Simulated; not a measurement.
**TaSe₂: field-gradient calculation**

TaSe₂ (P-6m2, 12 atoms in the cell), computed with DFT PBE+D3(BJ), scalar-relativistic, plane waves, PAW, no spin polarisation.

The structure derives from a Materials Project entry. Figures and captions count atoms from 1; the log counts them from 0 in places.

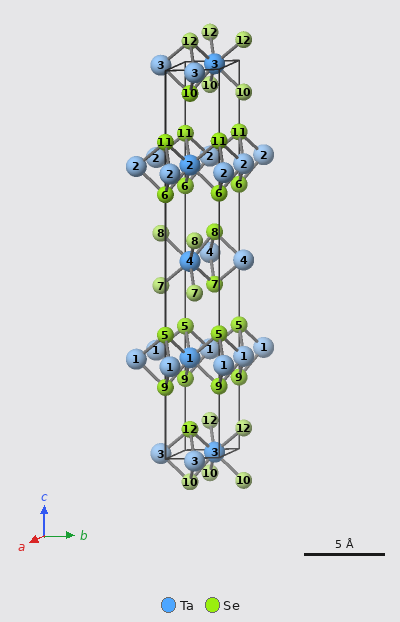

Figure 1. The structure (ball-and-stick view of the cell of the calculation, seen slightly off an axis; neighbours outside the cell are drawn fainter; atoms are numbered from 1 in the order of the input). Near neighbours in the crystal (not all of them lie inside the picture): Ta has 6 Se at 2.59 to 2.60 Å; Se has 3 Ta at 2.59 to 2.60 Å.

## The input
```yaml
crystal:
  lattice:
    - [3.4249838534, 0.0, 0.0]
    - [-1.7124919267, 2.9661230246, 0.0]
    - [0.0, 0.0, 24.9129186659]
  atoms:
    - { symbol: Ta, position: [0.6666666667, 0.3333333333, 0.2519111274] }
    - { symbol: Ta, position: [0.6666666667, 0.3333333333, 0.7480888726] }
    - { symbol: Ta, position: [0.3333333333, 0.6666666667, 0.0] }
    - { symbol: Ta, position: [0.6666666667, 0.3333333333, 0.5] }
    - { symbol: Se, position: [0.0, 0.0, 0.3190923324] }
    - { symbol: Se, position: [0.0, 0.0, 0.6809076676] }
    - { symbol: Se, position: [0.3333333333, 0.6666666667, 0.4325920249] }
    - { symbol: Se, position: [0.3333333333, 0.6666666667, 0.5674079751] }
    - { symbol: Se, position: [0.0, 0.0, 0.1842445264] }
    - { symbol: Se, position: [0.6666666667, 0.3333333333, 0.9324894174] }
    - { symbol: Se, position: [0.0, 0.0, 0.8157554736] }
    - { symbol: Se, position: [0.6666666667, 0.3333333333, 0.0675105826] }
basis:
  ecutwfc: 420
kpoints:
  mp_grid: { grid: [12, 12, 2] }
hamiltonian:
  xc: pbe
  dispersion: d3bj
scf:
  occupations: { method: fermi_dirac, width: 0.15 }
output:
  forces: true
  stress: true
  eigenvalues: true
  efg: {}
checkpoint:
  read: start.run
  write: ck
  compress: false
  write_wavefunctions: false
  write_every: 100000
```

Run on 8 threads of an x86-64 CPU, shared host.

Run as:
```bash
dft run input.yaml --threads 8 --pin off --max-ram 22528MiB --backend cpu --events-out ev --progress --plain --runs-dir out
```

## Output
```
band count auto-derived: 110 (N_el = 180.0; filled up to band 90; 108 by the electrons, moments and atoms)
Ta: output.efg is read without spin–orbit coupling, which moves field gradients at and beside such atoms by some per cent and up to a factor of two; PAW files take it under magnetization.noncollinear and magnetization.spin_orbit
Engine: dft, x86_64-unknown-linux-gnu
Pseudopotentials: kind: paw
Pseudopotential: Ta, paw, valence charge 13, recommended cutoff 420 eV (normal), Ta.paw
Pseudopotential: Se, paw, valence charge 16, recommended cutoff 420 eV (normal), Se.paw
Functional definition: PBE
  parameter kappa = 0.804
  parameter beta = 0.06672455060314922
  exchange = pbe_x(kappa = kappa, mu = beta*pi^2/3)
  correlation = pbe_c(beta = beta)
Crystal: 12 atoms, lattice volume = 253.088 Å³
Basis set: ecut = 420 eV, 4931 PW (Γ), exchange–correlation on 48×48×360 points (8 copies of the dense FFT grid, shifted against one another)
Bands: 110, of which v1, the nominal top of the filled ones, is band 90 counted from 1 (89 counted from 0)
Symmetry: 12 space group operations
Space group: P-6m2 (ITA 187), of the structure as read, at distance tolerance 6.3e-5 Å
k-points: 38 of 288 (time reversal used)
Non-local potential: Ta, projectors of the file, l = 0: 3, l = 1: 2, l = 2: 2, l = 3: 1
Non-local potential: Se, projectors of the file, l = 0: 2, l = 1: 2, l = 2: 3, l = 3: 1
PAW form: soft (Blöchl's): semilocal exchange-correlation on the pseudo side does not see the compensation charge
PAW one-centre angular grid: Ta, 590 points (default); XC on 64 Gauss nodes
PAW one-centre angular grid: Se, 590 points (default); XC on 64 Gauss nodes
Initial density: read from a saved state, or passed on in memory by an earlier SCF of this step, an earlier step, the calling program or the single point that the run made first
Initial wavefunctions: pseudopotential atomic-orbital guess
Functional: x = pbe(κ = 0.804, μ = 0.2195149727645171), c = pbe(β = 0.06672455060314922)
iter 1 solved again at ethr=2.50e-8 eV; its pass at ethr=3.10e-3 eV (dr2=4.51e-5 eV) is discarded
SCF iter   1: F=—  HF=-83497.017476 eV  |F-HF|=—  |Δ(HF+E_count)|=         —  Δρ=2.17e-7  dr2=2.56e-10  ethr=2.50e-8  ⟨swp⟩=3.4  Hψ=27259  notcnv=0
eigensolver tolerance schedule: the retry pair's looser diagonalisation over-reported the residual by 175790.54 of it (diagonalisation noise at an unbounded share of the residual, at the tolerance the schedule requests for it); recorded, not acted on — ethr = c·dr2/N_el stays at c = 1.0e-1
preconditioner: auto → LDOS  [metal: Δε(μ)=0.010 eV  Ē_g=8.702 eV  σ=0.150 eV  W_gap=0.02  n_scr=86 (ndim 8)  ℏωp=19.2 eV  f_vac=0.023  D(μ)=8.01/eV (n_scr^D=72)  β→1.0]
SCF iter   2: F=-83497.017476 eV  HF=-83497.017476 eV  |F-HF|=6.84e-10  |Δ(HF+E_count)|=   2.42e-7  Δρ=3.32e-7  dr2=8.38e-10  ethr=1.00e-12  ⟨swp⟩=7.8  Hψ=16793  notcnv=0
SCF 1 converged in 2 iterations: F = -83497.017476 eV  dr2 = 8.38e-10
  greatest PAW one-centre occupation: 1.000 electrons in one spin orbital (limit 2), on the Se atom at site 5 (counted from 0), in its partial waves of l = 2
SCF converged after 2 iterations
Free energy (F): -83497.017476 eV
Harris-Foulkes:  -83497.017476 eV  (|F-HF|=6.84e-10)
Internal energy: -83496.459189 eV  (E = F + TS)
E sigma→0 (E₀):  -83496.738333 eV
Entropy (-TS):   -0.558288 eV (-46.524 meV/atom)
Fermi energy:    11.888456 eV
--- Per-component energies (eV) ---
  E_band       = -3367.239900
  E_kinetic    = 2419.942290
  E_local      = -21389.776895  (includes V_loc(G=0)·N_el)
  E_nonlocal   = -4708.584587
  E_hartree    = 10309.935343
  E_xc         = -1712.726453
  E_vxc        = -1608.740280  (∫ρ·V_xc dr)
  E_paw        = -48876.455376  (= ΣΔE_a)
  E_vpaw       = 1300.054449  (= ΣTr[D̂ρ^β])
  E_aug_tail   = -0.004011  (compensation charges beyond the density's cutoff)
  E_ewald      = -19533.251222
  E_disp       = -5.538276  (pairwise vdW)
  E_smearing   = -0.558288  (= −TS)
  E_closure    = -0.000000  (closes the sum)
  Σ components = -83497.017476   (vs F -83497.017476, Δ=0.00e0)
--- Forces (eV/Å), atoms counted from 1 ---
  atom   1  Ta    -0.00000000     0.00000000     0.00018670
  atom   2  Ta    -0.00000000     0.00000000    -0.00018670
  atom   3  Ta    -0.00000000     0.00000000     0.00000000
  atom   4  Ta     0.00000000    -0.00000000     0.00000000
  atom   5  Se    -0.00000000     0.00000000    -0.00031422
  atom   6  Se    -0.00000000     0.00000000     0.00031422
  atom   7  Se     0.00000000    -0.00000000     0.00028910
  atom   8  Se     0.00000000    -0.00000000    -0.00028910
  atom   9  Se    -0.00000000     0.00000000     0.00014515
  atom  10  Se    -0.00000000     0.00000000    -0.00031150
  atom  11  Se    -0.00000000     0.00000000    -0.00014515
  atom  12  Se    -0.00000000     0.00000000     0.00031150
  max |Σ_I F_I| component: 1.48e-16 eV/Å
--- Stress (GPa, compression-positive) ---
        0.000609       0.000000       0.000000
        0.000000       0.000609       0.000000
        0.000000       0.000000       0.000731
  P = ⅓ Tr σ = 0.0006 GPa (0.006 kbar)
--- PAW observables at the nuclei: V_zz in 10²¹ V/m², potentials from the cell's mean, atoms counted from 1 ---
  atom   1  Ta V_zz =   -16.890474   η = 0.0000   by run symmetry: allowed
            electrostatic potential = -14489.780875 V   contact ρ = none
  atom   2  Ta V_zz =   -16.890474   η = 0.0000   by run symmetry: allowed
            electrostatic potential = -14489.780875 V   contact ρ = none
  atom   3  Ta V_zz =   -17.330478   η = 0.0000   by run symmetry: allowed
            electrostatic potential = -14489.774286 V   contact ρ = none
  atom   4  Ta V_zz =   -16.926822   η = 0.0000   by run symmetry: allowed
            electrostatic potential = -14489.762824 V   contact ρ = none
  atom   5  Se V_zz =    -3.101996   η = 0.0000   by run symmetry: allowed
            electrostatic potential = -4715.214183 V   contact ρ = none
  atom   6  Se V_zz =    -3.101996   η = 0.0000   by run symmetry: allowed
            electrostatic potential = -4715.214183 V   contact ρ = none
  atom   7  Se V_zz =    -3.501386   η = 0.0000   by run symmetry: allowed
            electrostatic potential = -4715.213751 V   contact ρ = none
  atom   8  Se V_zz =    -3.501386   η = 0.0000   by run symmetry: allowed
            electrostatic potential = -4715.213751 V   contact ρ = none
  atom   9  Se V_zz =    -4.028026   η = 0.0000   by run symmetry: allowed
            electrostatic potential = -4715.283015 V   contact ρ = none
  atom  10  Se V_zz =    -4.896489   η = 0.0000   by run symmetry: allowed
            electrostatic potential = -4715.282321 V   contact ρ = none
  atom  11  Se V_zz =    -4.028026   η = 0.0000   by run symmetry: allowed
            electrostatic potential = -4715.283015 V   contact ρ = none
  atom  12  Se V_zz =    -4.896489   η = 0.0000   by run symmetry: allowed
            electrostatic potential = -4715.282321 V   contact ρ = none
--- Band table (eV; the first three rows and the last of 38) ---
  k-point 0: bands = ["-56.1503", "-56.1385", "-56.1325", "-56.1325", "-35.4173", "-35.4173", "-35.4172", "-35.4172", "-35.4164", "-35.4164", "-35.4159", "-35.4159", "-35.4072", "-35.4072", "-35.4072", "-35.4072", "-35.4056", "-35.4056", "-35.4050", "-35.4050", "-35.4029", "-35.4029", "-35.4013", "-35.3993", "-35.3500", "-35.3500", "-35.3496", "-35.3496", "-35.3462", "-35.3462", "-35.3462", "-35.3462", "-35.3351", "-35.3351", "-35.3343", "-35.3343", "-35.3336", "-35.3336", "-35.3336", "-35.3336", "-35.3284", "-35.3277", "-35.3277", "-35.3263", "-22.6648", "-22.6470", "-22.6449", "-22.6449", "-22.5839", "-22.5839", "-22.5705", "-22.5705", "-22.5661", "-22.5661", "-22.5661", "-22.5661", "-2.5728", "-2.4050", "-2.3910", "-2.1403", "-1.5046", "-1.1236", "-1.1236", "-0.8382", "5.4860", "6.0848", "6.0911", "7.0159", "8.8927", "9.8906", "9.8906", "9.9351", "9.9351", "9.9412", "9.9412", "9.9742", "9.9742", "10.2288", "10.2415", "10.9528", "10.9528", "10.9935", "10.9935", "11.0042", "11.0042", "11.0561", "11.0561", "11.9400", "12.0898", "12.9736", "12.9809", "13.1918", "14.9119", "14.9119", "14.9714", "14.9714", "14.9810", "14.9810", "15.0471", "15.0471", "15.2190", "15.2190", "15.2258", "15.2258", "15.2815", "15.2815", "15.2907", "15.2907", "16.2128", "16.5977"]
  k-point 1: bands = ["-56.1503", "-56.1385", "-56.1325", "-56.1325", "-35.4173", "-35.4173", "-35.4172", "-35.4172", "-35.4164", "-35.4164", "-35.4159", "-35.4159", "-35.4072", "-35.4072", "-35.4072", "-35.4072", "-35.4056", "-35.4056", "-35.4050", "-35.4050", "-35.4029", "-35.4029", "-35.4013", "-35.3993", "-35.3500", "-35.3500", "-35.3496", "-35.3496", "-35.3462", "-35.3462", "-35.3462", "-35.3462", "-35.3351", "-35.3351", "-35.3343", "-35.3343", "-35.3336", "-35.3336", "-35.3336", "-35.3336", "-35.3284", "-35.3277", "-35.3277", "-35.3263", "-22.6648", "-22.6470", "-22.6449", "-22.6449", "-22.5839", "-22.5839", "-22.5705", "-22.5705", "-22.5661", "-22.5661", "-22.5661", "-22.5661", "-2.5552", "-2.4893", "-2.2421", "-2.2349", "-1.3950", "-1.3462", "-0.9225", "-0.9137", "5.6080", "5.6911", "6.6469", "6.6839", "9.3190", "9.3747", "9.8917", "9.8917", "9.9258", "9.9258", "9.9530", "9.9530", "9.9705", "9.9705", "10.9585", "10.9585", "10.9773", "10.9773", "11.0169", "11.0169", "11.0539", "11.0539", "11.1718", "11.1847", "12.5793", "12.6731", "13.1205", "13.1642", "14.9112", "14.9112", "14.9679", "14.9679", "14.9870", "14.9870", "15.0457", "15.0457", "15.2131", "15.2131", "15.2327", "15.2327", "15.2757", "15.2757", "15.2951", "15.2951", "16.3274", "16.3407"]
  k-point 2: bands = ["-56.1497", "-56.1378", "-56.1319", "-56.1319", "-35.4173", "-35.4173", "-35.4171", "-35.4171", "-35.4163", "-35.4162", "-35.4159", "-35.4157", "-35.4073", "-35.4073", "-35.4072", "-35.4072", "-35.4057", "-35.4056", "-35.4051", "-35.4050", "-35.4028", "-35.4028", "-35.4012", "-35.3992", "-35.3499", "-35.3498", "-35.3496", "-35.3494", "-35.3462", "-35.3462", "-35.3461", "-35.3461", "-35.3351", "-35.3351", "-35.3344", "-35.3344", "-35.3337", "-35.3336", "-35.3336", "-35.3336", "-35.3283", "-35.3276", "-35.3276", "-35.3263", "-22.6616", "-22.6438", "-22.6417", "-22.6417", "-22.5992", "-22.5874", "-22.5857", "-22.5814", "-22.5814", "-22.5740", "-22.5696", "-22.5696", "-2.4819", "-2.3163", "-2.3019", "-2.0518", "-1.4555", "-1.0817", "-1.0817", "-0.8060", "5.6087", "6.1953", "6.2017", "7.1294", "8.8092", "9.5410", "9.5851", "9.5959", "9.6409", "9.9616", "10.0114", "10.0188", "10.0583", "10.0584", "10.0659", "10.6310", "10.7658", "10.8302", "10.8366", "10.8752", "10.9000", "10.9579", "11.0021", "11.8904", "12.0882", "12.7706", "12.7844", "12.9358", "14.8262", "14.8917", "14.9035", "14.9156", "14.9666", "14.9815", "15.0005", "15.0402", "15.0874", "15.1226", "15.1288", "15.1576", "15.2199", "15.3432", "15.3722", "15.4265", "16.8136", "17.1010"]
  k-point 37: bands = ["-56.1400", "-56.1282", "-56.1223", "-56.1223", "-35.4164", "-35.4163", "-35.4159", "-35.4159", "-35.4156", "-35.4150", "-35.4145", "-35.4145", "-35.4077", "-35.4077", "-35.4073", "-35.4073", "-35.4063", "-35.4055", "-35.4054", "-35.4054", "-35.4014", "-35.4014", "-35.3999", "-35.3978", "-35.3490", "-35.3483", "-35.3480", "-35.3480", "-35.3451", "-35.3451", "-35.3447", "-35.3447", "-35.3359", "-35.3352", "-35.3351", "-35.3349", "-35.3342", "-35.3341", "-35.3340", "-35.3340", "-35.3269", "-35.3263", "-35.3263", "-35.3249", "-22.7535", "-22.7394", "-22.7356", "-22.7356", "-22.7249", "-22.7112", "-22.7070", "-22.7070", "-22.6109", "-22.5934", "-22.5911", "-22.5911", "-0.5146", "-0.4904", "-0.4904", "-0.4425", "-0.3629", "-0.3156", "-0.3156", "-0.2919", "6.9466", "6.9895", "6.9952", "7.0271", "7.0693", "7.0723", "7.2347", "7.2833", "7.6870", "7.7579", "7.7874", "7.9321", "8.2143", "8.5711", "8.5746", "8.5921", "8.8175", "8.8452", "9.0363", "9.3708", "9.9188", "9.9451", "9.9501", "10.1647", "12.5364", "12.5493", "12.5516", "12.5722", "14.0919", "14.1166", "14.1196", "14.1270", "15.2662", "15.3176", "15.3350", "15.4052", "15.9622", "16.2924", "16.3016", "16.3031", "16.9233", "17.1282", "17.3230", "17.3556", "17.3836", "18.0273"]
```

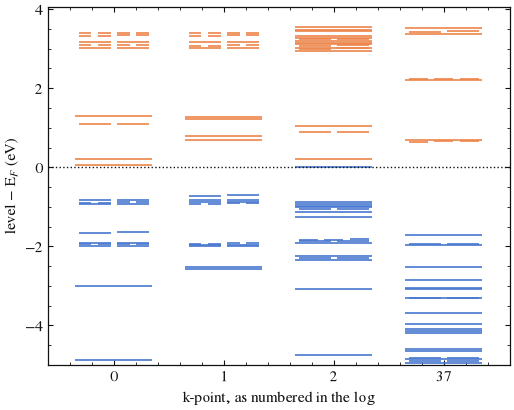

Figure 2. Kohn–Sham levels near the Fermi level (dotted) at the few k-points that the log prints; levels within 0.02 eV of each other stand side by side. The system is metallic on the full mesh.

## Results in brief

| quantity | value |
| --- | --- |
| outcome | converged |
| space group (tolerance 0.01 Å) | P-6m2 (187) |
| electrons treated | 180 |
| free energy | −83497.0175 eV |
| Fermi energy | 11.888 eV |
| gap on the k-point mesh | none (metallic) |
| pressure | 0.00 GPa |
| field gradient V_zz (10²¹ V/m²) | Ta −16.89, Ta −16.89, Ta −17.33, Ta −16.93, Se −3.10, Se −3.10, Se −3.50, Se −3.50 (the first 8 of 12 sites) |
| largest force (length of the vector) | under 0.001 eV/Å |
| wall time | 5.3 s (CPU time 37 s) |
| peak memory | 1.8 GiB |

## Remarks

Results for this metal are sensitive to the k-point mesh. Warnings of the run: the field gradients leave out spin–orbit coupling. Spin–orbit coupling is left out, which matters for Ta.
